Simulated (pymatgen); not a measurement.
# Simulated X-ray powder pattern of NiSi

NiSi is orthorhombic, space group Pnma (No. 62). This is a computed pattern, not a measured one: kinematic X-ray intensities for X-rays of 1.2398 Å from 0° to 45°, with the atoms at rest and neutral spherical atoms. Lines under 0.5 % of the strongest are left out.

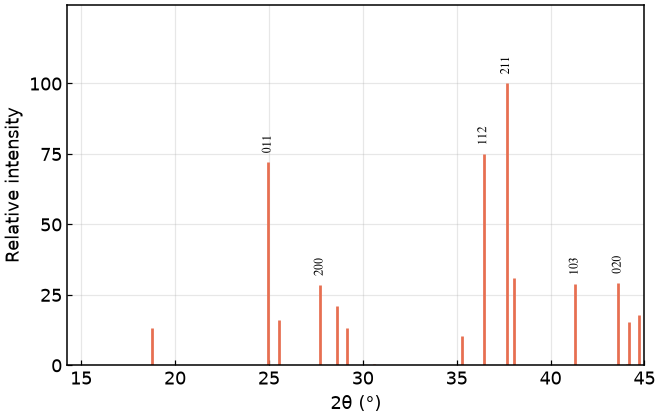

## Questions

1. Which spacing of lattice planes gives the strongest line?
2. Where would the line at 24.96° stand with Co Kα radiation (1.79026 Å)?

## Answers

1. d = λ / (2 sin θ) = 1.2398 / (2 × sin 18.830°) = 1.921 Å; the planes are (211).
2. The spacing stays at 2.868 Å, so sin θ = 1.79026 / (2 × 2.868) = 0.3121 and 2θ = 36.4°.

The run (pymatgen, X-ray powder pattern, SiNi) took 4 s on 1 thread of Arm Neoverse N1, shared host.
